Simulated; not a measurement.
# Si2H6 (singlet): correlated methods under varied settings at distance Si1–H5 along a hydrogen transfer = 1.734 Å

What do other methods and options give for Si2H6 (singlet) at this geometry, and how long do they take?

Program: an electronic-structure code, Gaussian basis. Level of theory: the settings change from run to run. These are calculated values, not measurements.

7 further runs of the same task are left out: 1 for a known fault of the program, 5 that didn't finish, 1 set aside as unsound or not needed.

## (1) The geometry

The geometry derives from fragments relaxed apart (PBE0/def2-TZVP) and kept rigid, so it is no stationary point. A hydrogen atom is moved between rigid fragments.

8 atoms, charge 0, spin multiplicity 1.

Atoms are counted from 1 here; the program's logs count them from 0.

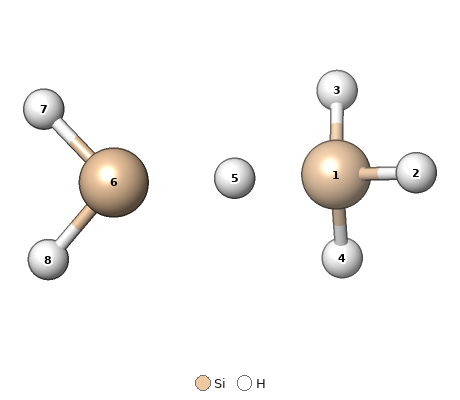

The structure; silicon light orange, hydrogen white; atoms are numbered from 1 in the order of the file.

As a file:

```xyz
8
H6Si2
Si   -1.8618    0.0283    0.0000
H    -2.3567    1.4280    0.0000
H    -2.3567   -0.6715    1.2122
H    -2.3567   -0.6715   -1.2122
H    -0.1278    0.0283    0.0000
Si    1.9372    0.0283    0.0000
H     2.5494   -0.8460    1.0900
H     2.5493   -0.8460   -1.0900
```

## (2) CCSD(T) on RHF/STO-3G

in.yaml reads:

```yaml
crystal:
  periodic: [false, false, false]
  atoms:
    - {symbol: Si, position_ang: [-1.861831, 0.028327, 0.000001]}
    - {symbol: H, position_ang: [-2.356703, 1.428035, 0.000001]}
    - {symbol: H, position_ang: [-2.356702, -0.671527, 1.212184]}
    - {symbol: H, position_ang: [-2.356703, -0.671527, -1.212182]}
    - {symbol: H, position_ang: [-0.127831, 0.028327, 0.000000]}
    - {symbol: Si, position_ang: [1.937169, 0.028327, -0.000001]}
    - {symbol: H, position_ang: [2.549350, -0.845957, 1.090012]}
    - {symbol: H, position_ang: [2.549349, -0.845957, -1.090013]}
basis:
  gaussian: {orbitals: STO-3G}
magnetization: {spin_polarized: false}
correlation: {method: ccsd_t, electrons: all, diis_vectors: 12}
```

Started as:

```
$ dft run in.yaml --threads 1 --pin off --events-out ev --progress --plain --max-ram 2393MiB
```

The log of the run:

```text
Functional definition: HF
  name "HF"
  cite "Fock, Z. Phys. 61, 126 (1930) doi:10.1007/BF01340294"
  parent pbe
  exchange = exact_x
  correlation = 0
261 factors; integrals over basis functions are off by at most 3.2e-5 eV
mean field evaluation 1: about -15633.2882 eV, gradient 9.6e0 eV
mean field evaluation 2: about -15633.3117 eV, gradient 9.6e0 eV
mean field evaluation 4: about -15633.8504 eV, gradient 5.1e-1 eV
mean field evaluation 8: about -15633.8522 eV, gradient 9.0e-7 eV
mean field evaluation 16: about -15633.8522 eV, gradient 9.0e-7 eV
mean field -15633.85222673 eV, -574.5334723266 hartree, gradient 9.0e-7 eV, S^2 0.000000; 0 other end points of the search recorded, 0 dependent functions left out; unrestricted orbitals would lower it
reference -15633.85222673 eV, -574.5334723266 hartree; 17, 17 occupied and 7, 7 virtual orbitals, 261 factors
second order -2.57237993 eV of doubles, -0.00000000 eV of singles
cycle   1  -3.32855591 eV  change   -7.6e-1 eV  update   8.1e-2
cycle   2  -3.79091543 eV  change   -4.6e-1 eV  update   3.5e-2
cycle   3  -3.80615209 eV  change   -1.5e-2 eV  update   9.2e-3
cycle   4  -3.81121178 eV  change   -5.1e-3 eV  update   4.3e-3
cycle   5  -3.81195432 eV  change   -7.4e-4 eV  update   1.6e-3
cycle   6  -3.81134890 eV  change    6.1e-4 eV  update   6.4e-4
cycle   7  -3.81140307 eV  change   -5.4e-5 eV  update   2.1e-4
cycle   8  -3.81155786 eV  change   -1.5e-4 eV  update   7.5e-5
cycle   9  -3.81154243 eV  change    1.5e-5 eV  update   3.5e-5
perturbative correction -0.03248162 eV, -0.0011936775 hartree
Total energy: -15637.69625078 eV, -574.6747376050 hartree
```

Run time: 0.3 s. Hardware: 1 thread of Arm Neoverse V1, shared host.

From the report: correlation -3.8440 eV; T1 0.005; largest double amplitude 0.13.

## (3) BCCD(T) on RHF/cc-pVDZ

in.yaml: that of step 2 with these lines changed.

```diff
@@ -12,4 +12,5 @@
 basis:
-  gaussian: {orbitals: STO-3G}
+  gaussian: {orbitals: cc-pVDZ, fitting: {mean_field: def2-universal-jkfit}}
 magnetization: {spin_polarized: false}
-correlation: {method: ccsd_t, electrons: all, diis_vectors: 12}
+correlation: {method: bccd_t, electrons: outside_noble_gas}
+output: {forces: true}
```

Same command.

The log of the run, cut to the lines that bear on the results:

```text
Functional definition: HF
  name "HF"
  cite "Fock, Z. Phys. 61, 126 (1930) doi:10.1007/BF01340294"
  parent pbe
[...]
364 factors; integrals over basis functions are off by at most 3.8e-1 eV
[...]
mean field -15816.17387307 eV, -581.2336692478 hartree, gradient 6.9e-7 eV, S^2 0.000000; 0 other end points of the search recorded, 0 dependent functions left out; unrestricted orbitals would lower it
10 core orbitals not correlated: weight in the atoms' cores, before any rotation towards them, 1.000 or more for the frozen orbitals, at most 0.000 for the correlated occupied ones
reference -15816.17387307 eV, -581.2336692478 hartree; 7, 7 occupied and 49, 49 virtual orbitals, 364 factors
second order -5.79264805 eV of doubles, -0.00000000 eV of singles
cycle   1  -6.93371519 eV  change    -1.1e0 eV  update   8.5e-2
[...]
cycle  13  -7.36663210 eV  change   -4.2e-6 eV  update   2.4e-6
perturbative correction -0.18004055 eV, -0.0066163682 hartree
[...]
Total energy: -15823.72054572 eV, -581.5110043523 hartree
Atom 0 at    -1.861831     0.028327     0.000001 Å, force     1.670996    -0.194582     0.000000 eV/Å
Atom 1 at    -2.356703     1.428035     0.000001 Å, force     0.145613     0.135510    -0.000000 eV/Å
Atom 2 at    -2.356702    -0.671527     1.212184 Å, force     0.048775    -0.062425     0.110245 eV/Å
Atom 3 at    -2.356703    -0.671527    -1.212182 Å, force     0.048775    -0.062425    -0.110245 eV/Å
Atom 4 at    -0.127831     0.028327     0.000000 Å, force    -2.137268    -0.098379    -0.000000 eV/Å
Atom 5 at     1.937169     0.028327    -0.000001 Å, force     0.774475     0.738054     0.000000 eV/Å
Atom 6 at     2.549350    -0.845957     1.090012 Å, force    -0.275683    -0.227876     0.195805 eV/Å
Atom 7 at     2.549349    -0.845957    -1.090013 Å, force    -0.275683    -0.227876    -0.195805 eV/Å
Dipole moment:    -0.277083    -0.007070    -0.000000 e Å
```

Run time: 4.1 s. Hardware: 1 thread of Arm Neoverse V1, shared host.

From the report: correlation -7.5467 eV; largest double amplitude 0.10.

## (4) MP2 on RHF/cc-pVDZ

in.yaml: that of step 3 with these lines changed.

```diff
@@ -12,5 +12,5 @@
 basis:
-  gaussian: {orbitals: cc-pVDZ, fitting: {mean_field: def2-universal-jkfit}}
+  gaussian: {orbitals: cc-pVDZ}
 magnetization: {spin_polarized: false}
-correlation: {method: bccd_t, electrons: outside_noble_gas}
-output: {forces: true}
+correlation: {method: mp2, electrons: valence}
+accuracy: high
```

Launched as before.

The log of the run:

```text
Functional definition: HF
  name "HF"
  cite "Fock, Z. Phys. 61, 126 (1930) doi:10.1007/BF01340294"
  parent pbe
  exchange = exact_x
  correlation = 0
1502 factors; integrals over basis functions are off by at most 3.9e-9 eV
mean field evaluation 1: about -15815.1655 eV, gradient 1.2e1 eV
mean field evaluation 2: about -15815.1759 eV, gradient 1.2e1 eV
mean field evaluation 4: about -15816.1688 eV, gradient 7.7e-1 eV
mean field evaluation 8: about -15816.1733 eV, gradient 1.6e-3 eV
mean field -15816.17331505 eV, -581.2336487409 hartree, gradient 1.1e-8 eV, S^2 0.000000; 0 other end points of the search recorded, 0 dependent functions left out; unrestricted orbitals would lower it
mean field evaluation 16: about -15816.1939 eV, gradient 3.1e0 eV
10 core orbitals not correlated: weight in the atoms' cores, before any rotation towards them, 1.000 or more for the frozen orbitals, at most 0.000 for the correlated occupied ones
reference -15816.17331505 eV, -581.2336487409 hartree; 7, 7 occupied and 49, 49 virtual orbitals, 1502 factors
second order -5.81257085 eV of doubles, -0.00000000 eV of singles
Total energy: -15821.98588591 eV, -581.4472567799 hartree
```

Wall time 1.6 s (1 thread of Arm Neoverse V1, shared host).

## (5) HF/6-31G

in.yaml: that of step 4 with these lines changed.

```diff
@@ -12,5 +12,5 @@
 basis:
-  gaussian: {orbitals: cc-pVDZ}
+  gaussian: {orbitals: 6-31G, point_charges: [{charge: -1.00, position_ang: [7.451, -0.291, -0.670]}]}
 magnetization: {spin_polarized: false}
-correlation: {method: mp2, electrons: valence}
-accuracy: high
+hamiltonian: {xc: hf}
+output: {forces: true, orbitals: {seedname: orbitals}}
```

The command is unchanged.

The log of the run, cut to the lines that bear on the results:

```text
Functional definition: HF
  name "HF"
  cite "Fock, Z. Phys. 61, 126 (1930) doi:10.1007/BF01340294"
  parent pbe
[...]
472 factors; integrals over basis functions are off by at most 1.8e-4 eV
[...]
mean field -15813.10208711 eV, -581.1207831959 hartree, gradient 1.9e-5 eV, S^2 0.000000; 0 other end points of the search recorded, 0 dependent functions left out
[...]
reference -15813.10208711 eV, -581.1207831959 hartree; 17, 17 occupied and 21, 21 virtual orbitals, 472 factors
Total energy: -15813.10208711 eV, -581.1207831959 hartree
Atom 0 at    -1.861831     0.028327     0.000001 Å, force     2.059420    -0.163059    -0.011729 eV/Å
Atom 1 at    -2.356703     1.428035     0.000001 Å, force     0.082634     0.141573     0.002157 eV/Å
Atom 2 at    -2.356702    -0.671527     1.212184 Å, force    -0.031265    -0.084438     0.135770 eV/Å
Atom 3 at    -2.356703    -0.671527    -1.212182 Å, force    -0.031459    -0.083542    -0.129860 eV/Å
Atom 4 at    -0.127831     0.028327     0.000000 Å, force    -2.716683    -0.097825     0.003676 eV/Å
Atom 5 at     1.937169     0.028327    -0.000001 Å, force     1.400356     0.621568    -0.050347 eV/Å
Atom 6 at     2.549350    -0.845957     1.090012 Å, force    -0.343136    -0.188493     0.335482 eV/Å
Atom 7 at     2.549349    -0.845957    -1.090013 Å, force    -0.385477    -0.161562    -0.292553 eV/Å
Dipole moment:    -0.022748    -0.110920    -0.020233 e Å
```

Run time: 0.45 s. Hardware: 1 thread of Arm Neoverse V1, shared host.

## (6) NEVPT4(SD)(4,3)/STO-3G

in.yaml: that of step 5 with these lines changed.

```diff
@@ -12,5 +12,3 @@
 basis:
-  gaussian: {orbitals: 6-31G, point_charges: [{charge: -1.00, position_ang: [7.451, -0.291, -0.670]}]}
-magnetization: {spin_polarized: false}
-hamiltonian: {xc: hf}
-output: {forces: true, orbitals: {seedname: orbitals}}
+  gaussian: {orbitals: STO-3G}
+correlation: {method: fic_nevpt4_sd, electrons: outside_noble_gas, active_space: {window: {electrons: 4, orbitals: 3}}}
```

Same command.

The log of the run, cut to the lines that bear on the results:

```text
Functional definition: HF
  name "HF"
  cite "Fock, Z. Phys. 61, 126 (1930) doi:10.1007/BF01340294"
  parent pbe
[...]
261 factors; integrals over basis functions are off by at most 3.2e-5 eV
[...]
mean field -15633.85222673 eV, -574.5334723266 hartree, gradient 9.0e-7 eV, S^2 0.000000; 0 other end points of the search recorded, 0 dependent functions left out; unrestricted orbitals would lower it
reference -15633.85222673 eV, -574.5334723266 hartree; 17, 17 occupied and 7, 7 virtual orbitals, 261 factors
state -15634.45686249 eV, -574.5556922810 hartree
state -15634.45686249 eV, -574.5556922810 hartree; corrected -15637.31835760 eV, -574.6608502869 hartree
state -15634.19972353 eV, -574.5462425986 hartree
state -15634.19972353 eV, -574.5462425986 hartree; corrected -15637.39345193 eV, -574.6636099523 hartree
state -15634.19972353 eV, -574.5462425986 hartree; corrected -15637.39345193 eV, -574.6636099523 hartree
the orbitals are reached from a further start. From the first start the search ends at -15634.45682335 eV, -574.5556908427 hartree
WARN: the results are in doubt because another end's mean lies 0.257 eV lower, and its corrected mean 0.075 eV higher
Total energy: -15637.39345193 eV, -574.6636099523 hartree
In doubt: another end's mean lies 0.257 eV lower, and its corrected mean 0.075 eV higher
```

It took 0.57 s on 1 thread of Arm Neoverse V1, shared host.

From the report: 9 determinants; active occupations 2.00, 1.95, 0.05. The program marks this result as in doubt; its last lines say why.

## (7) HF/cc-pVDZ

in.yaml: that of step 6 with these lines changed.

```diff
@@ -12,3 +12,5 @@
 basis:
-  gaussian: {orbitals: STO-3G}
-correlation: {method: fic_nevpt4_sd, electrons: outside_noble_gas, active_space: {window: {electrons: 4, orbitals: 3}}}
+  gaussian: {orbitals: cc-pVDZ}
+magnetization: {spin_polarized: false}
+hamiltonian: {xc: hf}
+output: {orbitals: {seedname: orbitals}}
```

Same command.

The log of the run:

```text
Functional definition: HF
  name "HF"
  cite "Fock, Z. Phys. 61, 126 (1930) doi:10.1007/BF01340294"
  parent pbe
  exchange = exact_x
  correlation = 0
624 factors; integrals over basis functions are off by at most 1.6e-3 eV
mean field evaluation 1: about -15815.1772 eV, gradient 1.2e1 eV
mean field evaluation 2: about -15815.1796 eV, gradient 1.2e1 eV
mean field evaluation 4: about -15816.1686 eV, gradient 7.6e-1 eV
mean field evaluation 8: about -15816.1733 eV, gradient 1.3e-3 eV
mean field -15816.17325866 eV, -581.2336466685 hartree, gradient 1.8e-5 eV, S^2 0.000000; 0 other end points of the search recorded, 0 dependent functions left out
reference -15816.17325866 eV, -581.2336466685 hartree; 17, 17 occupied and 49, 49 virtual orbitals, 624 factors
Total energy: -15816.17325866 eV, -581.2336466685 hartree
```

It took 0.45 s on 1 thread of Arm Neoverse V1, shared host.

## (8) CCSD(T) on UHF/cc-pVDZ

in.yaml: that of step 7 with these lines changed.

```diff
@@ -13,4 +13,4 @@
   gaussian: {orbitals: cc-pVDZ}
-magnetization: {spin_polarized: false}
-hamiltonian: {xc: hf}
-output: {orbitals: {seedname: orbitals}}
+magnetization: {spin_polarized: true, initial_magnetization: 0}
+correlation: {method: ccsd_t, electrons: outside_noble_gas}
+accuracy: high
```

The command is unchanged.

The log of the run, cut to the lines that bear on the results:

```text
Functional definition: HF
  name "HF"
  cite "Fock, Z. Phys. 61, 126 (1930) doi:10.1007/BF01340294"
  parent pbe
[...]
1502 factors; integrals over basis functions are off by at most 3.9e-9 eV
[...]
mean field -15816.23979851 eV, -581.2360919627 hartree, gradient 2.7e-8 eV, S^2 0.358922; 5 other end points of the search recorded, 0 dependent functions left out
determinant -15816.23979851 eV, -581.2360919627 hartree, with singles and doubles -15823.51451553 eV, -581.5034328824 hartree
determinant -15814.69523102 eV, -581.1793301547 hartree, with singles and doubles -15821.88241637 eV, -581.4434543446 hartree
determinant -15816.17331505 eV, -581.2336487409 hartree, with singles and doubles -15823.55419782 eV, -581.5048911797 hartree
determinant -15816.23979851 eV, -581.2360919627 hartree, with singles and doubles -15823.53623338 eV, -581.5042309986 hartree
determinant -15816.17331505 eV, -581.2336487409 hartree, with singles and doubles -15823.55418254 eV, -581.5048906179 hartree
10 core orbitals not correlated: weight in the atoms' cores, before any rotation towards them, 1.000 or more for the frozen orbitals, at most 0.000 for the correlated occupied ones
reference -15816.17331505 eV, -581.2336487409 hartree; 7, 7 occupied and 49, 49 virtual orbitals, 1502 factors
second order -5.81257085 eV of doubles, -0.00000000 eV of singles
cycle   1  -7.38086611 eV  change    1.4e-6 eV  update   1.1e-6
[...]
cycle  13  -7.38086500 eV  change   5.4e-10 eV  update   1.1e-9
perturbative correction -0.17194592 eV, -0.0063188960 hartree
Total energy: -15823.72612598 eV, -581.5112094229 hartree
```

Run time: 26 s. Hardware: 1 thread of Arm Neoverse V1, shared host; peak memory 0.36 GiB.

From the report: ⟨S²⟩ of the determinant 0.000 (pure singlet: 0.00); correlation -7.5528 eV; T1 0.015; largest double amplitude 0.10.

## (9) The runs in one table

 † marks a result that the program doubts.

| level | correlated | functions | energy (eV) | time |
| --- | --- | --- | --- | --- |
| CCSD(T) on RHF/STO-3G | all | 24 | -15637.6963 | 0.3 s |
| BCCD(T) on RHF/cc-pVDZ | outside noble gas | 66 | -15823.7205 | 4.1 s |
| MP2 on RHF/cc-pVDZ | valence | 66 | -15821.9859 | 1.6 s |
| HF/6-31G (beside a point charge) |  | 38 | -15813.1021 | 0.45 s |
| NEVPT4(SD)(4,3)/STO-3G † | outside noble gas | 24 | -15637.3935 | 0.57 s |
| HF/cc-pVDZ |  | 66 | -15816.1733 | 0.45 s |
| CCSD(T) on UHF/cc-pVDZ | outside noble gas | 66 | -15823.7261 | 26 s |

## (10) What came out

| quantity | value |
| --- | --- |
| runs | 7 |
| quickest | CCSD(T) on RHF/STO-3G, 0.3 s |
| slowest | CCSD(T) on UHF/cc-pVDZ, 26 s |

What this shows: Total energies in different bases, with other cores or another treatment of relativity can't be set against each other. CCSD(T) on UHF/cc-pVDZ took 87 times as long as CCSD(T) on RHF/STO-3G; the jobs differ in more than the method.
